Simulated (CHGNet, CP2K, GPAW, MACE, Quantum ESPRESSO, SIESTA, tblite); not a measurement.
**Running generalised stacking fault on (110) of BePd (80 atoms) with SIESTA**

Wanted: SIESTA inputs and outputs for generalised stacking fault on (110) of BePd (80 atoms), checked against a plane-wave reference.

Method: the method is named at each step, in SIESTA 5.4.2.

In doubt: a PseudoDojo file used here is known to give poor structures and forces (step 2), which bears on pressures, cells, forces and phonons.

### Step 1. Set-up

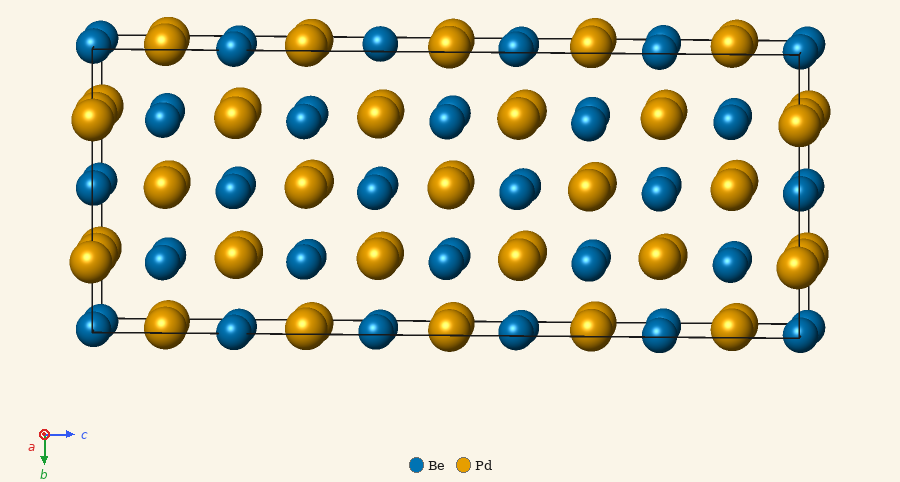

Start, viewed from the side, with the c axis across the page; beryllium blue, palladium orange. Some periodic images of atoms are drawn too.

The cell holds 80 atoms: 40 Be and 40 Pd. Its edges and angles: a = 5.626 Å, b = 7.956 Å, c = 19.941 Å, α = 90.0°, β = 86.0°, γ = 90.0°. It derives from BePd (CsCl-type). CsCl-type BePd (a = 2.813 Å), cell with z along [110], 2 x 2 x 5 periods; the third cell vector is tilted by 0.500 of [001] and lengthened by 0 Å, so the cell holds one fault; displaced by a Gaussian of 0.01 Å. Then every atom was moved at random, 0.02 Å r.m.s. a Cartesian component. The structure's axis is c.

The yardstick, on the same geometry:

* method: Kohn-Sham DFT, PBE, SSSP efficiency 1.3.0 pseudopotentials, plane waves (Quantum ESPRESSO 7.5); sssp-pbe-1.3.0-efficiency, cutoffs 55/440 Ry, Γ point
* r.m.s. force component: 0.5506 eV/Å
* longest force: 3.758 eV/Å
* pressure: 8.156 GPa
* time: 2.7 min on 4 MPI ranks of Arm Neoverse V1, shared host
* CPU time: 11 min

### Step 2. PBE, DZ, shift 0.01 Ry, mesh 300 Ry

Method: Kohn-Sham DFT, PBE, PseudoDojo 0.4.1 norm-conserving pseudopotentials (converted to PSML), numerical atomic orbitals (DZ), diagonalisation.

The .psml files are PseudoDojo norm-conserving potentials that we converted to this format, checked against plane waves on the same files for H, C, O, Si, Ge and Ca alone.

Input file input.fdf:

```
SystemLabel cell
NumberOfAtoms 80
NumberOfSpecies 2
%block ChemicalSpeciesLabel
  1 4 Be
  2 46 Pd
%endblock ChemicalSpeciesLabel
LatticeConstant 1.0 Ang
%block LatticeVectors
  5.62600 0.00000 0.00000
  0.00000 7.95637 0.00000
  1.40650 0.00000 19.89091
%endblock LatticeVectors
PAO.BasisSize DZ
PAO.EnergyShift 0.01 Ry
XC.Functional GGA
XC.Authors PBE
MeshCutoff 300 Ry
%block kgrid_Monkhorst_Pack
  1 0 0 0.0
  0 1 0 0.0
  0 0 1 0.0
%endblock kgrid_Monkhorst_Pack
SolutionMethod diagon
OccupationFunction FD
ElectronicTemperature 580 K
SCF.Mixer.Method Pulay
SCF.Mixer.Weight 0.05
SCF.Mixer.History 8
SCF.Mix Hamiltonian
MaxSCFIterations 300
SCF.DM.Tolerance 1e-04
SCF.H.Tolerance 1.0e-3 eV
WriteForces T
Write.HirshfeldPop T
Write.VoronoiPop T
Write.DM F
Write.H F
XML.Write F
AtomicCoordinatesFormat Fractional
%block AtomicCoordinatesAndAtomicSpecies
  0.75730 0.00109 0.99874 1
  0.22477 0.99788 0.09757 2
  0.25049 0.99935 0.00189 1
  0.72052 0.99619 0.09979 2
  0.75172 0.50241 0.99885 1
  0.21901 0.50451 0.09871 2
  0.24923 0.50072 0.00051 1
  0.72467 0.50025 0.09940 2
  0.97280 0.24967 0.09961 1
  0.20629 0.24553 0.19905 2
  0.47333 0.24190 0.09930 1
  0.70085 0.25308 0.19879 2
  0.94848 0.99820 0.19988 1
  0.16890 0.00338 0.29989 2
  0.44581 0.00225 0.20060 1
  0.67566 0.99706 0.29853 2
  0.97376 0.75251 0.09929 1
  0.20057 0.75181 0.20091 2
  0.46950 0.75106 0.10092 1
  0.70496 0.74665 0.19948 2
  0.94813 0.50084 0.19892 1
  0.16904 0.50066 0.30072 2
  0.45484 0.49965 0.19937 1
  0.67708 0.49803 0.29810 2
  0.92594 0.25293 0.29866 1
  0.14919 0.25134 0.40002 2
  0.42651 0.24951 0.30139 1
  0.66104 0.24876 0.40050 2
  0.89894 0.99475 0.40025 1
  0.12829 0.00102 0.49922 2
  0.40488 0.00321 0.39974 1
  0.62484 0.00136 0.50047 2
  0.92961 0.74853 0.29872 1
  0.14769 0.75384 0.39959 2
  0.43165 0.75421 0.29895 1
  0.64570 0.74898 0.39956 2
  0.90371 0.50175 0.39853 1
  0.11993 0.50129 0.49883 2
  0.39957 0.49887 0.40001 1
  0.61824 0.49877 0.49948 2
  0.87500 0.25196 0.50048 1
  0.09435 0.25077 0.60080 2
  0.37775 0.24659 0.50213 1
  0.60010 0.25226 0.59785 2
  0.84754 0.99552 0.59756 1
  0.06536 0.99758 0.69907 2
  0.34807 0.00307 0.59850 1
  0.57522 0.99873 0.70049 2
  0.87112 0.74860 0.49932 1
  0.09880 0.74806 0.60125 2
  0.38298 0.74830 0.50183 1
  0.60170 0.75048 0.59894 2
  0.84843 0.50054 0.59904 1
  0.07417 0.50505 0.69955 2
  0.34938 0.50299 0.60141 1
  0.57964 0.50433 0.69758 2
[... 20 atom lines left out ...]
  0.77543 0.75496 0.89989 1
  0.00181 0.75149 0.99823 2
  0.27949 0.75718 0.89875 1
  0.49730 0.74849 0.99953 2
%endblock AtomicCoordinatesAndAtomicSpecies
```

Launch:

```console
$ OMP_NUM_THREADS=1 mpirun -np 2 siesta < input.fdf > output.txt
```

Log:

```text
Version         : 5.4.2
reinit: System Name:
reinit: System Label: cell
initatom: Reading input for the pseudopotentials and atomic orbitals ----------
Species number:   1 Atomic number:    4 Label: Be
Species number:   2 Atomic number:   46 Label: Pd
Ground state valence configuration (from tables):   2s02  2p00  3d00  4f00
Ground state valence configuration (from tables):   5s01  5p00  4d09  4f00
---- Processing specs for species: Be
GGA--PBE XC_GGA_X_PBE--XC_GGA_C_PBE pb
Semicore shell(s) with  2 electrons included in the valence for Be
---- Processing specs for species: Pd
GGA--PBE XC_GGA_X_PBE--XC_GGA_C_PBE pb
Semicore shell(s) with  8 electrons included in the valence for Pd
Semicore shell(s): 1s
Semicore shell(s): 4s 4p
Pd pseudopotential only contains V_ls up to l=2 -- lmxkb reset.
Using PAO.SplitTailNorm
%block ChemicalSpeciesLabel
    1    4 Be                      # Species index, atomic number, species label
    2   46 Pd                      # Species index, atomic number, species label
%endblock ChemicalSpeciesLabel
%block PAO.Basis                 # Define Basis set
Be                    2                    # Species label, number of l-shells
 n=1   0   1                         # n, l, Nzeta
   1.877
   1.000
 n=2   0   2                         # n, l, Nzeta
   7.595      5.618
   1.000      1.000
Pd                    4                    # Species label, number of l-shells
 n=4   0   1                         # n, l, Nzeta
   2.568
   1.000
 n=5   0   2                         # n, l, Nzeta
   7.504      5.540
   1.000      1.000
 n=4   1   1                         # n, l, Nzeta
   2.914
   1.000
 n=4   2   2                         # n, l, Nzeta
   4.908      3.224
   1.000      1.000
%endblock PAO.Basis
coor:   Atomic-coordinates input format  =     Fractional
siesta: System type = bulk
initatomlists: Number of atoms, orbitals, and projectors:     80   760  1040
siesta: ******************** Simulation parameters ****************************
Total number of electrons:   880.000000
Total ionic charge:   880.000000
 Kpoints in:            1 . Kpoints trimmed:            1
siesta: k-grid: Number of k-points = 1
siesta: k-points from Monkhorst-Pack grid
siesta: k-cutoff (effective) =     2.813 Ang
siesta: k-point supercell and displacements
siesta: k-grid:     1     0     0      0.000
siesta: k-grid:     0     1     0      0.000
siesta: k-grid:     0     0     1      0.000
                     ====================================
                        Single-point calculation
                     ====================================
outcell: Unit cell vectors (Ang):
        5.626000    0.000000    0.000000
        0.000000    7.956370    0.000000
        1.406500    0.000000   19.890910
outcell: Cell vector modules (Ang)   :    5.626000    7.956370   19.940575
outcell: Cell angles (23,13,12) (deg):     90.0000     85.9553     90.0000
outcell: Cell volume (Ang**3)        :    890.3676
Gamma-point calculation with interaction between periodic images
Gamma-point calculation with interaction between periodic images
Some features might not work optimally:
Some features might not work optimally:
e.g. DM initialization from atomic data
e.g. DM initialization from atomic data
new_DM -- step:     1
Initializing Density Matrix...
Attempting to read DM from file... Failed...
DM filled with atomic data:
InitMesh: MESH = 60 x 90 x 216 = 1166400
InitMesh: Mesh cutoff (required, used) =   300.000   315.916 Ry
stepf: Fermi-Dirac step function
        iscf     Eharris(eV)        E_KS(eV)     FreeEng(eV)     dDmax    Ef(eV) dHmax(eV)
   scf:    1  -161179.018459  -162426.843340  -162427.298273 22.994763 -5.236292  5.400667
   scf:    2  -162428.137699  -162428.693293  -162429.146038  1.208212 -5.299702  5.833978
   scf:    3  -162428.592059  -162430.179596  -162430.627918  1.040534 -5.327236  4.337927
   scf:    4  -162434.846682  -162433.163212  -162433.598518  1.471305 -5.435365  3.820431
   scf:    5  -162435.691449  -162435.104536  -162435.524188  1.024776 -5.518735  2.525804
   scf:    6  -162437.859254  -162436.834134  -162437.217377  1.625012 -5.661026  1.192036
[...]
scf:   26  -162437.079724  -162437.079710  -162437.465414  0.000149 -5.728964  0.000222
   scf:   27  -162437.079734  -162437.079722  -162437.465414  0.000113 -5.728961  0.000113
   scf:   28  -162437.079731  -162437.079726  -162437.465414  0.000046 -5.728961  0.000100
SCF Convergence by DM+H criterion
max |DM_out - DM_in|         :     0.0000456940
max |H_out - H_in|      (eV) :     0.0001000366
SCF cycle converged after 28 iterations
Using DM_out to compute the final energy and forces
siesta: E_KS(eV) =          -162437.0797
siesta: E_KS - E_eggbox =   -162437.0797
siesta: Atomic forces (eV/Ang):
     1   -0.294971    0.202266   -2.523048
     2   -0.047033    0.130142    4.425538
     3    0.117207    0.329284   -5.130906
     4    0.347228    0.055155    2.566681
     5   -0.004057   -0.220004   -2.563567
     6    0.466343   -0.292658    3.376438
[...]
78   -0.423695   -0.016631   -2.256970
    79   -0.166870   -0.585741   -0.468393
    80    0.021802   -0.073249   -1.965632
----------------------------------------
   Tot    0.014900   -0.009642   -0.054309
----------------------------------------
   Max    5.130906
   Res    0.847312    sqrt( Sum f_i^2 / 3N )
----------------------------------------
   Max    5.130906    constrained
Stress tensor Voigt[x,y,z,yz,xz,xy] (kbar):     -421.09      -40.05     -106.33        1.39        7.65       -4.68
(Free)E + p*V (eV/cell)  -162332.3470
Target enthalpy (eV/cell)  -162437.4654
siesta: Program's energy decomposition (eV):
siesta: Ebs     =    -34968.857979
siesta: Eions   =    212492.055782
siesta: Ena     =     24494.061726
siesta: Ekin    =     59217.842537
siesta: Enl     =     -8246.341266
siesta: DEna    =       377.743816
siesta: DUscf   =         3.261818
siesta: Ex      =    -24308.189285
siesta: Ec      =     -1483.403290
siesta: Exc     =    -25791.592575
siesta: Eharris =   -162437.079731
siesta: Etot    =   -162437.079726
siesta: FreeEng =   -162437.465414
siesta: Final energy (eV):
siesta:  Band Struct. =  -34968.857979
siesta:       Kinetic =   59217.842537
siesta:       Hartree =   35766.881117
siesta:         Exch. =  -24308.189285
siesta:         Corr. =   -1483.403290
siesta:   Exch.-corr. =  -25791.592575
siesta:  Ion-electron = -143096.934484
siesta:       Ion-ion =  -88533.276322
siesta:         Total = -162437.079726
siesta:         Fermi =      -5.728961
siesta: Stress tensor (static) (eV/Ang**3):
siesta:    -0.262823   -0.002923    0.004774
siesta:    -0.002923   -0.024995    0.000868
siesta:     0.004774    0.000868   -0.066368
siesta: Cell volume =        890.367607 Ang**3
siesta: Pressure (static):
siesta:                Solid            Molecule  Units
siesta:           0.00128586          0.00214231  Ry/Bohr**3
siesta:           0.11806186          0.19669789  eV/Ang**3
siesta:         189.15594576        315.14475707  kBar
    Orbital volume contribution        =          43.644095 eV
    (Free)E + p_basis*V_orbitals       =     -162393.821319 eV
    (Free)Eharris+ p_basis*V_orbitals  =     -162393.821324 eV
Hirshfeld Atomic Populations:
Atom #   charge [q] valence [e]  Species
     1    -0.017580    4.017580  Be
     2     0.024743   17.975257  Pd
     3    -0.020082    4.020082  Be
     4     0.029194   17.970806  Pd
     5    -0.020785    4.020785  Be
     6     0.028100   17.971900  Pd
     7    -0.020992    4.020992  Be
     8     0.031245   17.968755  Pd
     9    -0.019470    4.019470  Be
    10     0.013680   17.986320  Pd
    11    -0.019864    4.019864  Be
    12     0.015637   17.984363  Pd
[...]
--------------------
 Total    -0.000250
Voronoi Atomic Populations:
Atom #   charge [q] valence [e]  Species
[...]
75    -0.032522    4.032522  Be
    76     0.044950   17.955050  Pd
    77    -0.024296    4.024296  Be
    78     0.046277   17.953723  Pd
    79    -0.035062    4.035062  Be
    80     0.049404   17.950596  Pd
--------------------
 Total    -0.000248
```

Banners, paths, timers and routine set-up lines are dropped from the logs unmarked, and long logs keep their key lines alone; longer cuts are marked.

Numbers from this run, and their distance from the reference:

```yaml
r_m_s_force_component: 0.8473 eV/Å
r_m_s_difference_of_force_components: 429.4 meV/Å
longest_difference_of_force_vectors: 2576 meV/Å
force_difference_over_r_m_s_force: 78 %
slope_of_forces_against_the_reference_s: 1.38
correlation_of_force_components: 0.8967
pressure: 18.92 GPa
pressure_difference: 10.76 GPa
```

This is a coarse setting, run to see what it loses.

Length of the force difference by element (eV/Å):

```csv
element,atoms,mean,most
Be,40,0.38,1.4
Pd,40,0.65,2.6
```

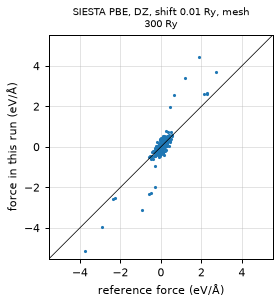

Force components against those of the reference; the line marks equality.

The surroundings of Be57, picked at random, nearest first, numbered as they follow in the input and with coordinates relative to it.

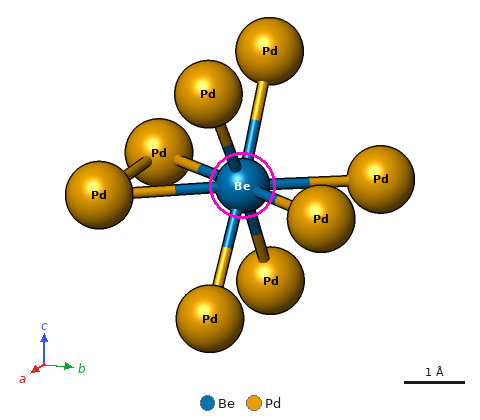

The atoms of the table, within 2.5 Å (arrows a, b, c point along x, y, z); some may hide others; the central atom is ringed.

```csv
atom,x,y,z,distance (Å),Hirshfeld charge (e),Fx,Fy,Fz (eV/Å)
Be57,0.00,0.00,0.00,0.00,-0.03,-0.17,-0.31,-0.45
Pd56,-1.38,1.97,-0.05,2.40,0.03,0.00,-0.46,0.03
Pd42,1.38,-0.05,-1.98,2.41,0.03,0.23,-0.11,0.43
Pd54,1.40,1.97,-0.02,2.42,0.03,0.22,-0.26,0.40
Pd58,1.41,-0.07,1.96,2.42,0.02,0.20,-0.07,-0.19
Pd60,-1.39,-0.05,1.98,2.42,0.02,-0.13,-0.16,-0.24
Pd46,1.35,-2.07,-0.03,2.47,0.03,0.60,0.35,-0.19
Pd44,-1.41,-0.04,-2.04,2.48,0.03,0.06,-0.16,0.74
Pd48,-1.40,-2.06,0.00,2.49,0.03,-0.44,0.36,-0.23
```

Forces lie 78 % from the reference's.

Further runs of this program without a result: SIESTA PBE, DZP, shift 0.01 Ry, mesh 300 Ry (stopped at the start); SIESTA PBE, SZP, shift 0.01 Ry, mesh 300 Ry (stopped at the start); SIESTA PBE, DZP, shift 0.01 Ry, mesh 200 Ry (stopped at the start); SIESTA RPBE, PBE potentials, DZP, shift 0.01 Ry, mesh 300 Ry (stopped at the start).

### Step 3. Results

```yaml
force_difference_from_the_reference: SIESTA PBE, DZ, shift 0.01 Ry, mesh 300 Ry (coarse), 78 %
```

In words: Runs with settings chosen to be coarse differ by 78 % (SIESTA PBE, DZ, shift 0.01 Ry, mesh 300 Ry), their programs' other errors included. In pressure, SIESTA PBE, DZ, shift 0.01 Ry, mesh 300 Ry misses by +10.8 GPa, at the same functional. The reference's pressure holds the uncorrected Pulay stress of its 55 Ry basis, so small pressure differences, and their order, may be the reference's own error. A potential file of the SIESTA runs is in doubt, which bears on their forces and pressure. The cell is under 6 Å thick along one periodic direction, so every atom has periodic images of itself close by, which move with it and show among its neighbours and in g(r). The reference's stress is far from hydrostatic: its diagonal is 15.3, 0.6, 8.6 GPa, compression counted positive. The host structure and its lattice constant were typed by rule, without a check against the phase diagram. The reference's pressure of 8.2 GPa says that the cell would expand at this level of theory. The electronic-structure runs sample only Γ, in a cell whose shortest periodic width is 6 Å, which is coarse for a cell with partly filled levels.

[Also dropped from logs without a mark: logging warnings of Python, and SIESTA's first energy breakdown and zero terms.]

[Logs are printed without paths, hosts, clocks, repeated set-up lines and the standing remarks that a program may print on its own settings, such as how far it seeks lower states.]

[Hosts, paths, dates, database ids (printed as entryN), source tags and the programs' standing remarks are cut or masked in the printed files.]
